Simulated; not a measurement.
## Geometry relaxation, with input and output: GaAs (part 1 of 2)

GaAs (4 atoms in the cell), computed with DFT LDA, scalar-relativistic, plane waves, PAW, no spin polarisation.

The structure derives from a Materials Project entry. It belongs to a series of runs on one base structure; here: relaxed at 35 GPa. Figures and captions count atoms from 1; the log counts them from 0 in places.

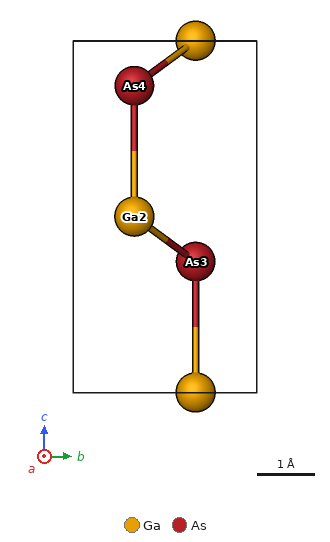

**Figure 1.** The structure as given in the input (ball-and-stick view of the cell of the calculation, along the a axis; atoms are numbered from 1 in the order of the input). Near neighbours in the crystal (not all of them lie inside the picture): Ga has 4 As at 2.29 to 2.30 Å; As has 4 Ga at 2.29 to 2.30 Å.

Results in brief:

| quantity | value |
| --- | --- |
| outcome | converged |
| space group (tolerance 0.01 Å) | P6₃mc (186) |
| electrons treated | 56 |
| free energy | −16960.8102 eV |
| Fermi energy | 12.678 eV |
| gap on the k-point mesh | 0.78 eV |
| pressure | 34.98 GPa |
| final volume | 67.68 Å³ |
| largest force (length of the vector) at the end | under 0.001 eV/Å |
| final cell | a = 3.605 Å, b = 3.605 Å, c = 6.013 Å, α = 90.00°, β = 90.00°, γ = 120.00° |
| hardware | 1 thread of Arm Neoverse V1, 24 GiB of memory available, shared host |
| wall time | 1.9 min |
| peak memory | 0.41 GiB |

Notes:

The cell was relaxed to the target pressure of the input; what is minimised is then the enthalpy E + pV.

Input:
```yaml
crystal:
  lattice:
    - [3.7288394194, 0.0, 0.0]
    - [-1.8644197097, 3.2292696638, 0.0]
    - [0.0, 0.0, 6.1817032735]
  atoms:
    - { symbol: Ga, position: [0.3333333333, 0.6666666667, 1.0009987824] }
    - { symbol: Ga, position: [0.6666666667, 0.3333333333, 0.5009987824] }
    - { symbol: As, position: [0.3333333333, 0.6666666667, 0.3730012176] }
    - { symbol: As, position: [0.6666666667, 0.3333333333, 0.8730012176] }
basis:
  ecutwfc: 420
kpoints:
  mp_grid: { grid: [12, 12, 6] }
hamiltonian:
  xc: lda
scf:
  occupations: { method: fixed }
output:
  forces: true
  stress: true
  eigenvalues: true
relax:
  adjacent_minimum: "off"
  f_tol: 0.001
  max_steps: 60
  cell: { stress_tol: 0.02, p_target: 35.0 }
```

Launched with:
```bash
dft run input.yaml --threads 1 --pin off --max-ram 3072MiB --backend cpu --events-out ev --progress --plain --runs-dir out
```

What the program printed:
```
Engine: dft, aarch64-unknown-linux-gnu
Pseudopotentials: kind: paw
Pseudopotential: Ga, paw, valence charge 13, recommended cutoff 420 eV (normal), Ga.paw
Pseudopotential: As, paw, valence charge 15, recommended cutoff 420 eV (normal), As.paw
Functional definition: SPW92
  exchange = slater_x
  correlation = pw_c
Crystal: 4 atoms, lattice volume = 74.437 Å³
Basis set: ecut = 420 eV, 1473 PW (Γ)
Bands: 34, of which v1, the nominal top of the filled ones, is band 28 counted from 1 (27 counted from 0)
Symmetry: 12 space group operations
Space group: P63mc (ITA 186), of the structure as read, at distance tolerance 4.2e-5 Å
k-points: 76 of 864 (time reversal used)
Non-local potential: Ga, projectors of the file, l = 0: 2, l = 1: 2, l = 2: 3, l = 3: 1
Non-local potential: As, projectors of the file, l = 0: 2, l = 1: 2, l = 2: 3, l = 3: 1
PAW form: soft (Blöchl's): semilocal exchange-correlation on the pseudo side does not see the compensation charge
PAW frozen core: Ga, regenerated for the run's functional, and the local potential with it (the file was generated under x = pbe(κ = 0.804, μ = 0.2195149727645171), c = pbe(β = 0.06672455060314922))
PAW frozen core: As, regenerated for the run's functional, and the local potential with it (the file was generated under x = pbe(κ = 0.804, μ = 0.2195149727645171), c = pbe(β = 0.06672455060314922))
PAW one-centre angular grid: Ga, 590 points (default); XC on 64 Gauss nodes
PAW one-centre angular grid: As, 590 points (default); XC on 64 Gauss nodes
Initial density: superposition of atomic densities (neutral atoms: chi_scale 0, normalization atom), corrected by the library's trained network
Initial wavefunctions: pseudopotential atomic-orbital guess
Functional: x = slater, c = lda
SCF iter   1: F=—  HF=-16961.906123 eV  |F-HF|=—  |Δ(HF+E_count)|=         —  Δρ=5.13e-3  dr2=8.61e-3  ethr=1.77e-3  ⟨swp⟩=5.0  Hψ=9494  notcnv=0  defer=287
preconditioner: auto → Resta (q_TF=auto, 2.602 Å⁻¹)  ε∞=3.8  [insulator: Δε(μ)=0.919 eV  Ē_g=15.558 eV  n_scr=22 (ndim 8)  ℏωp=25.8 eV  f_vac=0.044  ε∞_Penn≈3.8]
SCF iter   2: F=—  HF=-16961.902004 eV  |F-HF|=—  |Δ(HF+E_count)|=   4.12e-3  Δρ=2.48e-3  dr2=2.41e-3  ethr=1.54e-5  ⟨swp⟩=2.0  Hψ=5473  notcnv=0  defer=302
SCF iter   3: F=—  HF=-16961.901535 eV  |F-HF|=—  |Δ(HF+E_count)|=   4.69e-4  Δρ=9.62e-4  dr2=2.62e-4  ethr=4.31e-6  ⟨swp⟩=2.4  Hψ=3759  notcnv=0  defer=302
SCF iter   4: F=—  HF=-16961.901451 eV  |F-HF|=—  |Δ(HF+E_count)|=   8.41e-5  Δρ=1.87e-4  dr2=1.89e-5  ethr=4.68e-7  ⟨swp⟩=2.0  Hψ=3235  notcnv=0  defer=218
SCF iter   5: F=—  HF=-16961.901446 eV  |F-HF|=—  |Δ(HF+E_count)|=   5.26e-6  Δρ=6.10e-5  dr2=2.25e-6  ethr=3.37e-8  ⟨swp⟩=2.0  Hψ=3843  notcnv=0  defer=109
SCF iter   6: F=-16961.901446 eV  HF=-16961.901446 eV  |F-HF|=2.78e-8  |Δ(HF+E_count)|=   1.25e-7  Δρ=9.86e-6  dr2=9.55e-8  ethr=1.79e-10  ⟨swp⟩=8.3  Hψ=13306  notcnv=0
SCF 1 converged in 6 iterations: F = -16961.901446 eV  dr2 = 9.55e-8
  greatest PAW one-centre occupation: 0.999 electrons in one spin orbital (limit 2), on the As atom at site 3 (counted from 0), in its partial waves of l = 2
relax step   1: F+E_penalty+E_count = -16961.90144605 eV  Δ(F+E_penalty+E_count) = +0.000e0 eV  max|allowed force component| = 2.574e-5 eV/Å  Δτ_max = 0.0000 Å  P = +17.991 GPa  Ω = 74.437 Å³  (6 SCF iters, dr2 threshold 1.00e-7 eV, accepted)
Crystal: 4 atoms, lattice volume = 66.199 Å³
Basis set: ecut = 420 eV, 1285 PW (Γ)
Initial density: handed on by an earlier stage of this run
Initial wavefunctions: those handed on with the density
iter 1 solved again at ethr=6.08e-5 eV; its pass at ethr=3.10e-3 eV (dr2=3.41e-2 eV) is discarded
SCF iter   1: F=—  HF=-16960.482065 eV  |F-HF|=—  |Δ(HF+E_count)|=         —  Δρ=7.38e-3  dr2=3.48e-2  ethr=6.08e-5  ⟨swp⟩=1.2  Hψ=11068  notcnv=0  defer=263
preconditioner: auto → Resta (q_TF=auto, 2.653 Å⁻¹)  ε∞=3.9  [insulator: Δε(μ)=0.790 eV  Ē_g=16.196 eV  n_scr=22 (ndim 8)  ℏωp=27.4 eV  f_vac=0.014  ε∞_Penn≈3.9]
SCF iter   2: F=—  HF=-16960.471698 eV  |F-HF|=—  |Δ(HF+E_count)|=   1.04e-2  Δρ=4.20e-3  dr2=1.18e-2  ethr=6.08e-5  ⟨swp⟩=2.6  Hψ=2984  notcnv=0  defer=300
SCF iter   3: F=—  HF=-16960.468221 eV  |F-HF|=—  |Δ(HF+E_count)|=   3.48e-3  Δρ=7.66e-4  dr2=5.87e-4  ethr=2.11e-5  ⟨swp⟩=3.0  Hψ=4272  notcnv=0  defer=300
SCF iter   4: F=—  HF=-16960.467782 eV  |F-HF|=—  |Δ(HF+E_count)|=   4.39e-4  Δρ=4.56e-4  dr2=1.22e-4  ethr=1.05e-6  ⟨swp⟩=2.0  Hψ=4753  notcnv=0  defer=300
SCF iter   5: F=—  HF=-16960.467805 eV  |F-HF|=—  |Δ(HF+E_count)|=   2.31e-5  Δρ=2.13e-4  dr2=1.59e-5  ethr=2.18e-7  ⟨swp⟩=2.0  Hψ=3975  notcnv=0  defer=289
SCF iter   6: F=—  HF=-16960.467783 eV  |F-HF|=—  |Δ(HF+E_count)|=   2.18e-5  Δρ=4.54e-5  dr2=9.66e-7  ethr=2.83e-8  ⟨swp⟩=2.0  Hψ=3847  notcnv=0  defer=195
SCF iter   7: F=-16960.467784 eV  HF=-16960.467784 eV  |F-HF|=3.29e-8  |Δ(HF+E_count)|=   9.74e-7  Δρ=1.34e-5  dr2=8.41e-8  ethr=7.14e-10  ⟨swp⟩=9.5  Hψ=12308  notcnv=0
SCF 2 converged in 7 iterations: F = -16960.467784 eV  dr2 = 8.41e-8
  greatest PAW one-centre occupation: 0.999 electrons in one spin orbital (limit 2), on the As atom at site 2 (counted from 0), in its partial waves of l = 2
relax step   2: F+E_penalty+E_count = -16960.46778398 eV  Δ(F+E_penalty+E_count) = +1.434e0 eV  max|allowed force component| = 5.721e-2 eV/Å  Δτ_max = 0.0045 Å  P = +39.879 GPa  Ω = 66.199 Å³  energy of the carried Pulay correction = +2.579e-3 eV  (7 SCF iters, dr2 threshold 4.00e-7 eV, accepted)
Crystal: 4 atoms, lattice volume = 67.867 Å³
Basis set: ecut = 420 eV, 1305 PW (Γ)
iter 1 solved again at ethr=3.31e-6 eV; its pass at ethr=3.10e-3 eV (dr2=1.86e-3 eV) is discarded
SCF iter   1: F=—  HF=-16960.854110 eV  |F-HF|=—  |Δ(HF+E_count)|=         —  Δρ=1.71e-3  dr2=1.86e-3  ethr=3.31e-6  ⟨swp⟩=2.0  Hψ=12412  notcnv=0  defer=277
preconditioner: auto → Resta (q_TF=auto, 2.642 Å⁻¹)  ε∞=3.8  [insulator: Δε(μ)=0.769 eV  Ē_g=16.064 eV  n_scr=22 (ndim 8)  ℏωp=27.0 eV  f_vac=0.030  ε∞_Penn≈3.8]
SCF iter   2: F=—  HF=-16960.853561 eV  |F-HF|=—  |Δ(HF+E_count)|=   5.49e-4  Δρ=9.61e-4  dr2=6.24e-4  ethr=3.31e-6  ⟨swp⟩=2.7  Hψ=3188  notcnv=0  defer=294
SCF iter   3: F=—  HF=-16960.853386 eV  |F-HF|=—  |Δ(HF+E_count)|=   1.75e-4  Δρ=1.81e-4  dr2=3.36e-5  ethr=1.11e-6  ⟨swp⟩=3.0  Hψ=4754  notcnv=0  defer=301
SCF iter   4: F=—  HF=-16960.853363 eV  |F-HF|=—  |Δ(HF+E_count)|=   2.35e-5  Δρ=1.11e-4  dr2=7.45e-6  ethr=5.99e-8  ⟨swp⟩=2.0  Hψ=4599  notcnv=0  defer=138
SCF iter   5: F=—  HF=-16960.853364 eV  |F-HF|=—  |Δ(HF+E_count)|=   1.33e-6  Δρ=5.26e-5  dr2=9.55e-7  ethr=1.33e-8  ⟨swp⟩=2.0  Hψ=3839  notcnv=0  defer=135
SCF iter   6: F=-16960.853363 eV  HF=-16960.853363 eV  |F-HF|=5.85e-8  |Δ(HF+E_count)|=   1.37e-6  Δρ=1.11e-5  dr2=5.77e-8  ethr=7.14e-10  ⟨swp⟩=9.3  Hψ=13083  notcnv=0
SCF 3 converged in 6 iterations: F = -16960.853363 eV  dr2 = 5.77e-8
relax step   3: F+E_penalty+E_count = -16960.85336257 eV  Δ(F+E_penalty+E_count) = -3.856e-1 eV  max|allowed force component| = 1.514e-2 eV/Å  Δτ_max = 0.0007 Å  P = +34.410 GPa  Ω = 67.867 Å³  energy of the carried Pulay correction = +2.033e-3 eV  (6 SCF iters, dr2 threshold 4.00e-7 eV, accepted)
Crystal: 4 atoms, lattice volume = 67.677 Å³
Basis set: ecut = 420 eV, 1293 PW (Γ)
iter 1 solved again at ethr=3.96e-8 eV; its pass at ethr=3.10e-3 eV (dr2=2.22e-5 eV) is discarded
SCF iter   1: F=—  HF=-16960.812326 eV  |F-HF|=—  |Δ(HF+E_count)|=         —  Δρ=2.04e-4  dr2=2.33e-5  ethr=3.96e-8  ⟨swp⟩=2.0  Hψ=10450  notcnv=0  defer=231
preconditioner: auto → Resta (q_TF=auto, 2.644 Å⁻¹)  ε∞=3.8  [insulator: Δε(μ)=0.778 eV  Ē_g=16.074 eV  n_scr=22 (ndim 8)  ℏωp=27.1 eV  f_vac=0.027  ε∞_Penn≈3.8]
SCF iter   2: F=—  HF=-16960.812319 eV  |F-HF|=—  |Δ(HF+E_count)|=   6.85e-6  Δρ=1.12e-4  dr2=7.61e-6  ethr=3.96e-8  ⟨swp⟩=2.0  Hψ=4000  notcnv=0  defer=243
SCF iter   3: F=—  HF=-16960.812317 eV  |F-HF|=—  |Δ(HF+E_count)|=   2.11e-6  Δρ=2.05e-5  dr2=4.11e-7  ethr=1.36e-8  ⟨swp⟩=3.0  Hψ=4857  notcnv=0  defer=253
SCF iter   4: F=-16960.812317 eV  HF=-16960.812317 eV  |F-HF|=2.78e-8  |Δ(HF+E_count)|=   3.21e-7  Δρ=1.25e-5  dr2=9.22e-8  ethr=7.14e-10  ⟨swp⟩=7.9  Hψ=12816  notcnv=0
SCF 4 converged in 4 iterations: F = -16960.812317 eV  dr2 = 9.22e-8
relax step   4: F+E_penalty+E_count = -16960.81231676 eV  Δ(F+E_penalty+E_count) = +4.105e-2 eV  max|allowed force component| = 7.920e-3 eV/Å  Δτ_max = 0.0008 Å  P = +34.995 GPa  Ω = 67.677 Å³  energy of the carried Pulay correction = +2.094e-3 eV  (4 SCF iters, dr2 threshold 4.00e-7 eV, accepted)
Crystal: 4 atoms, lattice volume = 67.675 Å³
iter 1 solved again at ethr=5.16e-10 eV; its pass at ethr=3.10e-3 eV (dr2=2.89e-7 eV) is discarded
SCF iter   1: F=—  HF=-16960.811904 eV  |F-HF|=—  |Δ(HF+E_count)|=         —  Δρ=2.50e-5  dr2=5.04e-7  ethr=5.16e-10  ⟨swp⟩=2.2  Hψ=10366  notcnv=0  defer=26
preconditioner: auto → Resta (q_TF=auto, 2.644 Å⁻¹)  ε∞=3.8  [insulator: Δε(μ)=0.778 eV  Ē_g=16.075 eV  n_scr=22 (ndim 8)  ℏωp=27.1 eV  f_vac=0.027  ε∞_Penn≈3.8]
SCF iter   2: F=—  HF=-16960.811904 eV  |F-HF|=—  |Δ(HF+E_count)|=   1.58e-7  Δρ=1.29e-5  dr2=1.42e-7  ethr=5.16e-10  ⟨swp⟩=2.0  Hψ=3692  notcnv=0  defer=26
SCF iter   3: F=—  HF=-16960.811904 eV  |F-HF|=—  |Δ(HF+E_count)|=   4.17e-8  Δρ=4.53e-6  dr2=1.12e-8  ethr=2.21e-11  ⟨swp⟩=5.4  Hψ=13562  notcnv=0
SCF iter   4: F=-16960.811904 eV  HF=-16960.811904 eV  |F-HF|=2.18e-11  |Δ(HF+E_count)|=   9.04e-9  Δρ=1.54e-6  dr2=1.67e-9  ethr=2.01e-11  ⟨swp⟩=4.0  Hψ=8511  notcnv=0
SCF 5 converged in 4 iterations: F = -16960.811904 eV  dr2 = 1.67e-9
relax step   5: F+E_penalty+E_count = -16960.81190421 eV  Δ(F+E_penalty+E_count) = +4.126e-4 eV  max|allowed force component| = 1.157e-4 eV/Å  Δτ_max = 0.0000 Å  P = +35.000 GPa  Ω = 67.675 Å³  energy of the carried Pulay correction = +2.095e-3 eV  (4 SCF iters, dr2 threshold 1.24e-8 eV, accepted)
Initial wavefunctions: pseudopotential atomic-orbital guess (no wavefunctions were taken with the density)
iter 1 solved again at ethr=1.50e-8 eV; its pass at ethr=3.10e-3 eV (dr2=8.42e-6 eV) is discarded
SCF iter   1: F=—  HF=-16960.810188 eV  |F-HF|=—  |Δ(HF+E_count)|=         —  Δρ=1.00e-4  dr2=1.85e-6  ethr=1.50e-8  ⟨swp⟩=2.9  Hψ=15842  notcnv=0  defer=296
preconditioner: auto → Resta (q_TF=auto, 2.644 Å⁻¹)  ε∞=3.8  [insulator: Δε(μ)=0.777 eV  Ē_g=16.075 eV  n_scr=22 (ndim 8)  ℏωp=27.1 eV  f_vac=0.027  ε∞_Penn≈3.8]
SCF iter   2: F=—  HF=-16960.810187 eV  |F-HF|=—  |Δ(HF+E_count)|=   9.85e-7  Δρ=8.42e-5  dr2=1.98e-6  ethr=3.30e-9  ⟨swp⟩=2.0  Hψ=4587  notcnv=0  defer=254
SCF iter   3: F=—  HF=-16960.810187 eV  |F-HF|=—  |Δ(HF+E_count)|=   8.58e-8  Δρ=1.91e-5  dr2=8.74e-8  ethr=3.30e-9  ⟨swp⟩=2.0  Hψ=3381  notcnv=0  defer=253
SCF iter   4: F=—  HF=-16960.810187 eV  |F-HF|=—  |Δ(HF+E_count)|=   1.82e-7  Δρ=4.93e-6  dr2=1.28e-8  ethr=1.56e-10  ⟨swp⟩=2.0  Hψ=3839  notcnv=0  defer=253
SCF iter   5: F=—  HF=-16960.810187 eV  |F-HF|=—  |Δ(HF+E_count)|=   5.39e-9  Δρ=2.19e-6  dr2=1.36e-9  ethr=2.29e-11  ⟨swp⟩=2.0  Hψ=4599  notcnv=0  defer=253
SCF iter   6: F=—  HF=-16960.810187 eV  |F-HF|=—  |Δ(HF+E_count)|=   3.32e-9  Δρ=3.76e-7  dr2=3.12e-11  ethr=2.43e-12  ⟨swp⟩=2.0  Hψ=4595  notcnv=0  defer=253
SCF iter   7: F=-16960.810187 eV  HF=-16960.810187 eV  |F-HF|=3.64e-12  |Δ(HF+E_count)|=  1.09e-11  Δρ=3.35e-8  dr2=4.38e-13  ethr=1.00e-12  ⟨swp⟩=10.2  Hψ=14696  notcnv=0
SCF 6 converged in 7 iterations: F = -16960.810187 eV  dr2 = 4.38e-13
relax step   6: F+E_penalty+E_count = -16960.81018710 eV  Δ(F+E_penalty+E_count) = +1.717e-3 eV  max|allowed force component| = 1.566e-4 eV/Å  Δτ_max = 0.0000 Å  P = +34.983 GPa  Ω = 67.675 Å³  stress off target by 1.77e-2 GPa  SCF on the basis re-selected at this cell (its energy is not comparable with the rows above)  (7 SCF iters)
```
